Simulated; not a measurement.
**CH₇AsSi: a few dozen steps of dynamics**

Aim: follow CH₇AsSi for 50 steps with a Nosé-Hoover thermostat (500 K) and see how far bonds stretch and how energy moves between motion and potential.

Computed with an electronic-structure code, Gaussian basis. Level: PBE/6-31G*.

**1. The geometry**

An earlier PBE0-D4 in a triple-zeta def2 set relaxation fixed the geometry.

SMILES `C[SiH2][AsH2]`, 10 atoms, charge 0, spin multiplicity 1.

Atoms are counted from 1 here; the program's logs count them from 0.

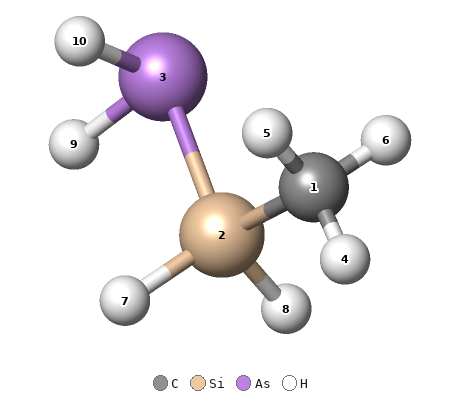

The structure; carbon grey, silicon light orange, arsenic purple, hydrogen white; atoms are numbered from 1 in the order of the file.

As a file:

```xyz
10
charge 0, multiplicity 1
C    -0.98169    0.66741   -0.98038
Si   -0.18827   -0.64987    0.08725
As    1.20947    0.38139    1.69740
H    -1.66583    0.21624   -1.70293
H    -0.22373    1.22643   -1.53370
H    -1.54738    1.37370   -0.36884
H     0.56103   -1.61897   -0.75806
H    -1.22922   -1.40458    0.83849
H     1.87185   -0.93816    2.06709
H     2.27678    0.69519    0.65669
```

**2. The run**

The input, in.yaml:

```yaml
crystal:
  periodic: [false, false, false]
  atoms:
    - {symbol: C, position_ang: [-0.981692, 0.667409, -0.980381]}
    - {symbol: Si, position_ang: [-0.188272, -0.649871, 0.087245]}
    - {symbol: As, position_ang: [1.209468, 0.381394, 1.697399]}
    - {symbol: H, position_ang: [-1.665828, 0.216240, -1.702932]}
    - {symbol: H, position_ang: [-0.223733, 1.226435, -1.533703]}
    - {symbol: H, position_ang: [-1.547382, 1.373705, -0.368840]}
    - {symbol: H, position_ang: [0.561027, -1.618966, -0.758060]}
    - {symbol: H, position_ang: [-1.229222, -1.404576, 0.838485]}
    - {symbol: H, position_ang: [1.871853, -0.938160, 2.067092]}
    - {symbol: H, position_ang: [2.276780, 0.695191, 0.656693]}
basis:
  gaussian: {orbitals: "6-31G*"}
hamiltonian: {xc: {name: PBE}}
md: {timestep: 0.5 fs, n_steps: 50, ensemble: nvt_nose_hoover, temperature: 500, initial_velocities: maxwell_boltzmann, seed: 186}
```

On the command line:

```sh
dft run in.yaml --threads 2 --pin off --events-out ev --progress --plain --max-ram 4352MiB
```

The program printed:

```text
Functional definition: PBE
  name "PBE"
  cite "Perdew, Burke & Ernzerhof, Phys. Rev. Lett. 77, 3865 (1996) doi:10.1103/PhysRevLett.77.3865"
  parent pbe
  parameter kappa = 0.804
  parameter beta = 0.06672455060314922
  exchange = pbe_x(kappa = kappa, mu = beta*pi^2/3)
  correlation = pbe_c(beta = beta)
1060 factors; their error is unknown
mean field evaluation 1: about -69841.4094 eV, gradient 4.9e1 eV
mean field evaluation 2: about -69834.2217 eV, gradient 6.7e1 eV
mean field evaluation 4: about -69847.1093 eV, gradient 2.3e0 eV
mean field evaluation 8: about -69847.1288 eV, gradient 4.5e-2 eV
mean field evaluation 16: about -69847.0267 eV, gradient 7.0e-5 eV
mean field -69847.02669566 eV, -2566.8308870504 hartree, gradient 7.0e-5 eV, S^2 0.000000; 0 other end points of the search recorded, 0 dependent functions left out
the calculation of the forces begins
reference -69847.02672867 eV, -2566.8308882635 hartree; 30, 30 occupied and 53, 53 virtual orbitals, 1060 factors
md step     0: t =     0.00 fs  T =   500.0 K  F+E_penalty+E_count = -69847.02669566 eV  E_kin = 0.517040 eV  conserved = -69846.50965567 eV  (25 SCF iters)
these checks for a lower state are left out or cut short: starts, cluster_reference, orbital_swaps, neighbouring_geometries, increment
1060 factors; their error is unknown
mean field -69847.01831235 eV, -2566.8305789693 hartree, gradient 1.4e-5 eV, S^2 0.000000; 0 other end points of the search recorded, 0 dependent functions left out
the calculation of the forces begins
reference -69847.01834534 eV, -2566.8305801816 hartree; 30, 30 occupied and 53, 53 virtual orbitals, 1060 factors
md step     1: t =     0.50 fs  T =   491.9 K  F+E_penalty+E_count = -69847.01831235 eV  E_kin = 0.508698 eV  conserved = -69846.50961488 eV  (28 SCF iters)
these checks for a lower state are left out or cut short: starts, cluster_reference, orbital_swaps, neighbouring_geometries, increment
1060 factors; their error is unknown
mean field -69846.99792625 eV, -2566.8298297939 hartree, gradient 1.4e-5 eV, S^2 0.000000; 0 other end points of the search recorded, 0 dependent functions left out
the calculation of the forces begins
reference -69846.99795923 eV, -2566.8298310059 hartree; 30, 30 occupied and 53, 53 virtual orbitals, 1060 factors
md step     2: t =     1.00 fs  T =   472.4 K  F+E_penalty+E_count = -69846.99792625 eV  E_kin = 0.488509 eV  conserved = -69846.50941750 eV  (28 SCF iters)
[... from here on, the SCF cycles and remarks between the steps are left out ...]
md step     3: t =     1.50 fs  T =   444.4 K  F+E_penalty+E_count = -69846.96868942 eV  E_kin = 0.459566 eV  conserved = -69846.50912574 eV  (28 SCF iters)
md step     4: t =     2.00 fs  T =   412.4 K  F+E_penalty+E_count = -69846.93524312 eV  E_kin = 0.426430 eV  conserved = -69846.50881972 eV  (28 SCF iters)
md step     5: t =     2.50 fs  T =   380.9 K  F+E_penalty+E_count = -69846.90247019 eV  E_kin = 0.393914 eV  conserved = -69846.50857064 eV  (28 SCF iters)
md step     6: t =     3.00 fs  T =   353.9 K  F+E_penalty+E_count = -69846.87437543 eV  E_kin = 0.365979 eV  conserved = -69846.50842224 eV  (28 SCF iters)
md step     7: t =     3.50 fs  T =   333.7 K  F+E_penalty+E_count = -69846.85337439 eV  E_kin = 0.345028 eV  conserved = -69846.50838814 eV  (28 SCF iters)
md step     8: t =     4.00 fs  T =   320.7 K  F+E_penalty+E_count = -69846.84006495 eV  E_kin = 0.331673 eV  conserved = -69846.50845425 eV  (28 SCF iters)
md step     9: t =     4.50 fs  T =   314.2 K  F+E_penalty+E_count = -69846.83342182 eV  E_kin = 0.324918 eV  conserved = -69846.50859205 eV  (28 SCF iters)
md step    10: t =     5.00 fs  T =   312.0 K  F+E_penalty+E_count = -69846.83125791 eV  E_kin = 0.322614 eV  conserved = -69846.50876326 eV  (28 SCF iters)
md step    11: t =     5.50 fs  T =   311.4 K  F+E_penalty+E_count = -69846.83083112 eV  E_kin = 0.322060 eV  conserved = -69846.50892838 eV  (28 SCF iters)
md step    12: t =     6.00 fs  T =   310.1 K  F+E_penalty+E_count = -69846.82948939 eV  E_kin = 0.320641 eV  conserved = -69846.50904918 eV  (28 SCF iters)
md step    13: t =     6.50 fs  T =   306.0 K  F+E_penalty+E_count = -69846.82528752 eV  E_kin = 0.316443 eV  conserved = -69846.50909437 eV  (28 SCF iters)
md step    14: t =     7.00 fs  T =   298.6 K  F+E_penalty+E_count = -69846.81748269 eV  E_kin = 0.308738 eV  conserved = -69846.50904827 eV  (28 SCF iters)
md step    15: t =     7.50 fs  T =   288.4 K  F+E_penalty+E_count = -69846.80676796 eV  E_kin = 0.298209 eV  conserved = -69846.50892178 eV  (28 SCF iters)
md step    16: t =     8.00 fs  T =   277.3 K  F+E_penalty+E_count = -69846.79508400 eV  E_kin = 0.286752 eV  conserved = -69846.50875794 eV  (28 SCF iters)
md step    17: t =     8.50 fs  T =   267.7 K  F+E_penalty+E_count = -69846.78494510 eV  E_kin = 0.276817 eV  conserved = -69846.50862064 eV  (45 SCF iters)
md step    18: t =     9.00 fs  T =   261.5 K  F+E_penalty+E_count = -69846.77845489 eV  E_kin = 0.270452 eV  conserved = -69846.50856762 eV  (28 SCF iters)
md step    19: t =     9.50 fs  T =   259.6 K  F+E_penalty+E_count = -69846.77642823 eV  E_kin = 0.268449 eV  conserved = -69846.50862057 eV  (28 SCF iters)
md step    20: t =    10.00 fs  T =   261.1 K  F+E_penalty+E_count = -69846.77807195 eV  E_kin = 0.270046 eV  conserved = -69846.50875024 eV  (28 SCF iters)
md step    21: t =    10.50 fs  T =   264.3 K  F+E_penalty+E_count = -69846.78141776 eV  E_kin = 0.273339 eV  conserved = -69846.50889371 eV  (28 SCF iters)
md step    22: t =    11.00 fs  T =   267.1 K  F+E_penalty+E_count = -69846.78426776 eV  E_kin = 0.276193 eV  conserved = -69846.50898768 eV  (28 SCF iters)
md step    23: t =    11.50 fs  T =   268.0 K  F+E_penalty+E_count = -69846.78515060 eV  E_kin = 0.277168 eV  conserved = -69846.50900024 eV  (28 SCF iters)
md step    24: t =    12.00 fs  T =   266.9 K  F+E_penalty+E_count = -69846.78381834 eV  E_kin = 0.276008 eV  conserved = -69846.50894052 eV  (28 SCF iters)
md step    25: t =    12.50 fs  T =   264.5 K  F+E_penalty+E_count = -69846.78111568 eV  E_kin = 0.273511 eV  conserved = -69846.50885196 eV  (28 SCF iters)
md step    26: t =    13.00 fs  T =   262.0 K  F+E_penalty+E_count = -69846.77836259 eV  E_kin = 0.270950 eV  conserved = -69846.50878230 eV  (28 SCF iters)
md step    27: t =    13.50 fs  T =   260.5 K  F+E_penalty+E_count = -69846.77662566 eV  E_kin = 0.269360 eV  conserved = -69846.50876399 eV  (29 SCF iters)
md step    28: t =    14.00 fs  T =   260.2 K  F+E_penalty+E_count = -69846.77620960 eV  E_kin = 0.269039 eV  conserved = -69846.50880369 eV  (29 SCF iters)
md step    29: t =    14.50 fs  T =   260.5 K  F+E_penalty+E_count = -69846.77653844 eV  E_kin = 0.269428 eV  conserved = -69846.50888484 eV  (29 SCF iters)
md step    30: t =    15.00 fs  T =   260.5 K  F+E_penalty+E_count = -69846.77638798 eV  E_kin = 0.269329 eV  conserved = -69846.50898027 eV  (28 SCF iters)
md step    31: t =    15.50 fs  T =   258.5 K  F+E_penalty+E_count = -69846.77430005 eV  E_kin = 0.267313 eV  conserved = -69846.50906218 eV  (28 SCF iters)
md step    32: t =    16.00 fs  T =   253.5 K  F+E_penalty+E_count = -69846.76901647 eV  E_kin = 0.262141 eV  conserved = -69846.50910861 eV  (28 SCF iters)
md step    33: t =    16.50 fs  T =   244.8 K  F+E_penalty+E_count = -69846.75983420 eV  E_kin = 0.253123 eV  conserved = -69846.50910463 eV  (28 SCF iters)
md step    34: t =    17.00 fs  T =   232.4 K  F+E_penalty+E_count = -69846.74685635 eV  E_kin = 0.240369 eV  conserved = -69846.50904128 eV  (28 SCF iters)
md step    35: t =    17.50 fs  T =   217.5 K  F+E_penalty+E_count = -69846.73114121 eV  E_kin = 0.224934 eV  conserved = -69846.50891759 eV  (28 SCF iters)
md step    36: t =    18.00 fs  T =   202.0 K  F+E_penalty+E_count = -69846.71471740 eV  E_kin = 0.208837 eV  conserved = -69846.50874393 eV  (28 SCF iters)
md step    37: t =    18.50 fs  T =   188.4 K  F+E_penalty+E_count = -69846.70039129 eV  E_kin = 0.194852 eV  conserved = -69846.50855137 eV  (28 SCF iters)
md step    38: t =    19.00 fs  T =   179.9 K  F+E_penalty+E_count = -69846.69123857 eV  E_kin = 0.186005 eV  conserved = -69846.50839169 eV  (28 SCF iters)
md step    39: t =    19.50 fs  T =   178.7 K  F+E_penalty+E_count = -69846.68978077 eV  E_kin = 0.184762 eV  conserved = -69846.50832528 eV  (28 SCF iters)
md step    40: t =    20.00 fs  T =   185.8 K  F+E_penalty+E_count = -69846.69705606 eV  E_kin = 0.192128 eV  conserved = -69846.50839160 eV  (28 SCF iters)
md step    41: t =    20.50 fs  T =   200.2 K  F+E_penalty+E_count = -69846.71201936 eV  E_kin = 0.207073 eV  conserved = -69846.50858206 eV  (28 SCF iters)
md step    42: t =    21.00 fs  T =   219.2 K  F+E_penalty+E_count = -69846.73168326 eV  E_kin = 0.226678 eV  conserved = -69846.50883484 eV  (28 SCF iters)
md step    43: t =    21.50 fs  T =   238.9 K  F+E_penalty+E_count = -69846.75206834 eV  E_kin = 0.247057 eV  conserved = -69846.50906030 eV  (28 SCF iters)
md step    44: t =    22.00 fs  T =   255.9 K  F+E_penalty+E_count = -69846.76956375 eV  E_kin = 0.264669 eV  conserved = -69846.50918663 eV  (28 SCF iters)
md step    45: t =    22.50 fs  T =   268.3 K  F+E_penalty+E_count = -69846.78203762 eV  E_kin = 0.277403 eV  conserved = -69846.50919180 eV  (28 SCF iters)
md step    46: t =    23.00 fs  T =   275.5 K  F+E_penalty+E_count = -69846.78920685 eV  E_kin = 0.284939 eV  conserved = -69846.50910657 eV  (28 SCF iters)
md step    47: t =    23.50 fs  T =   278.9 K  F+E_penalty+E_count = -69846.79221273 eV  E_kin = 0.288356 eV  conserved = -69846.50898883 eV  (28 SCF iters)
md step    48: t =    24.00 fs  T =   279.8 K  F+E_penalty+E_count = -69846.79277369 eV  E_kin = 0.289321 eV  conserved = -69846.50888815 eV  (28 SCF iters)
md step    49: t =    24.50 fs  T =   279.8 K  F+E_penalty+E_count = -69846.79243126 eV  E_kin = 0.289352 eV  conserved = -69846.50882438 eV  (28 SCF iters)
these checks for a lower state are left out or cut short: starts, cluster_reference, orbital_swaps, neighbouring_geometries, increment
1060 factors; their error is unknown
mean field -69846.79221554 eV, -2566.8222700651 hartree, gradient 1.7e-5 eV, S^2 0.000000; 0 other end points of the search recorded, 0 dependent functions left out
the calculation of the forces begins
reference -69846.79224831 eV, -2566.8222712692 hartree; 30, 30 occupied and 53, 53 virtual orbitals, 1060 factors
1060 factors; their error is unknown
mean field -69846.79221554 eV, -2566.8222700651 hartree, gradient 1.7e-5 eV, S^2 0.000000; 1 other end points of the search recorded, 0 dependent functions left out
the calculation of the forces begins
reference -69846.79224831 eV, -2566.8222712692 hartree; 30, 30 occupied and 53, 53 virtual orbitals, 1060 factors
md step    50: t =    25.00 fs  T =   279.9 K  F+E_penalty+E_count = -69846.79221554 eV  E_kin = 0.289486 eV  conserved = -69846.50879126 eV  (45 SCF iters)
Total energy: -69846.79224831 eV, -2566.8222712692 hartree
Atom 0 at    -1.107078     0.604571    -1.077706 Å, force    -0.762400    -0.544805     0.381034 eV/Å
Atom 1 at    -0.146599    -0.548606     0.119439 Å, force    -0.333496    -1.109270    -2.115080 eV/Å
Atom 2 at     1.216424     0.364485     1.703951 Å, force     1.557894     0.128105     0.742737 eV/Å
Atom 3 at    -1.728625    -0.026919    -1.795583 Å, force     0.597465     0.659786     0.705333 eV/Å
Atom 4 at    -0.355543     1.157409    -1.639551 Å, force     0.152647     0.303067    -0.398444 eV/Å
Atom 5 at    -1.768179     1.333152    -0.544787 Å, force     0.241785    -0.359967    -0.321080 eV/Å
Atom 6 at     0.713271    -1.437028    -0.849694 Å, force    -0.542347     0.375254     0.651141 eV/Å
Atom 7 at    -1.072226    -1.452154     0.877155 Å, force    -0.112518    -0.021320     0.013042 eV/Å
Atom 8 at     1.540172    -1.111790     2.107413 Å, force    -0.178370     0.297978     0.138165 eV/Å
Atom 9 at     2.530578     0.271295     0.819493 Å, force    -0.620660     0.271173     0.203154 eV/Å
Dipole moment:    -0.071931     0.061693    -0.144358 e Å
```

Wall time 62 s (2 threads of Arm Neoverse V2, shared host).

**3. Frames and traces**

One row in 4; energies are counted from the first frame:

| time (fs) | T (K) | potential (meV) | conserved (meV) | Si2–H7 (Å) |
| --- | --- | --- | --- | --- |
| 0.0 | 500 | 0.0 | 0.00 | 1.488 |
| 2.0 | 412 | 91.5 | 0.84 | 1.444 |
| 4.0 | 321 | 186.6 | 1.20 | 1.443 |
| 6.0 | 310 | 197.2 | 0.61 | 1.486 |
| 8.0 | 277 | 231.6 | 0.90 | 1.541 |
| 10.0 | 261 | 248.6 | 0.91 | 1.576 |
| 12.0 | 267 | 242.9 | 0.72 | 1.572 |
| 14.0 | 260 | 250.5 | 0.85 | 1.532 |
| 16.0 | 254 | 257.7 | 0.55 | 1.477 |
| 18.0 | 202 | 312.0 | 0.91 | 1.442 |
| 20.0 | 186 | 329.6 | 1.26 | 1.453 |
| 22.0 | 256 | 257.1 | 0.47 | 1.501 |
| 24.0 | 280 | 233.9 | 0.77 | 1.553 |

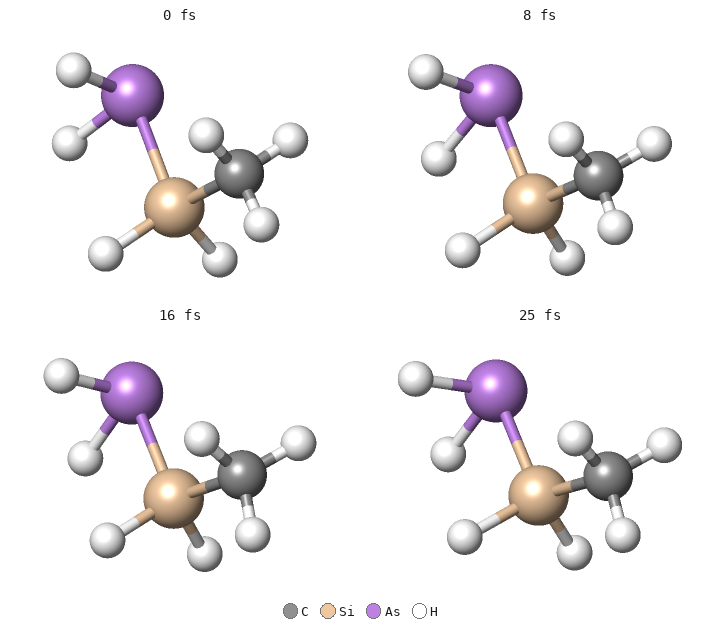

Four frames; sticks are those of the first frame.

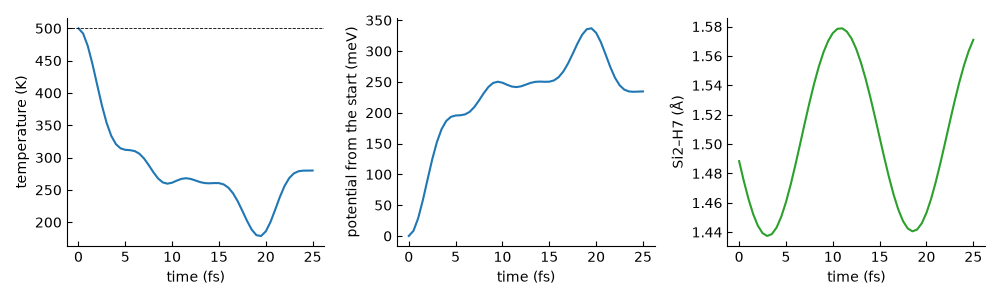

Temperature (the set value dashed), potential energy and the bond that swings most.

Positions (Å) and forces (eV/Å) at 25.0 fs:

```xyz
10

C    -1.107    0.605   -1.078   -0.762   -0.545    0.381
Si   -0.147   -0.549    0.119   -0.333   -1.109   -2.115
As    1.216    0.364    1.704    1.558    0.128    0.743
H    -1.729   -0.027   -1.796    0.597    0.660    0.705
H    -0.356    1.157   -1.640    0.153    0.303   -0.398
H    -1.768    1.333   -0.545    0.242   -0.360   -0.321
H     0.713   -1.437   -0.850   -0.542    0.375    0.651
H    -1.072   -1.452    0.877   -0.113   -0.021    0.013
H     1.540   -1.112    2.107   -0.178    0.298    0.138
H     2.531    0.271    0.819   -0.621    0.271    0.203
```

**4. Outcome**

```
                              quantity                          value
                                length             50 steps of 0.5 fs
     temperature, first and last frame                     500, 280 K
              temperature, second half  mean 242 K, from 179 to 280 K
                swing of the potential                        337 meV
largest change of the conserved energy                       1.33 meV
                       range of Si2–H7               1.437 to 1.579 Å
```

**Reading.** From 500 K at the start the temperature swings between 179 and 500 K: with 10 atoms it has no steady value yet; starting near a minimum, about half of the kinetic energy flows into the potential. The conserved energy moves by 1.33 meV, 0.4 % of the potential's swing, so the step is short enough for this stretch. Si2–H7 swings most, by 0.14 Å; no bond breaks. A run of 25 fs gives no averages.
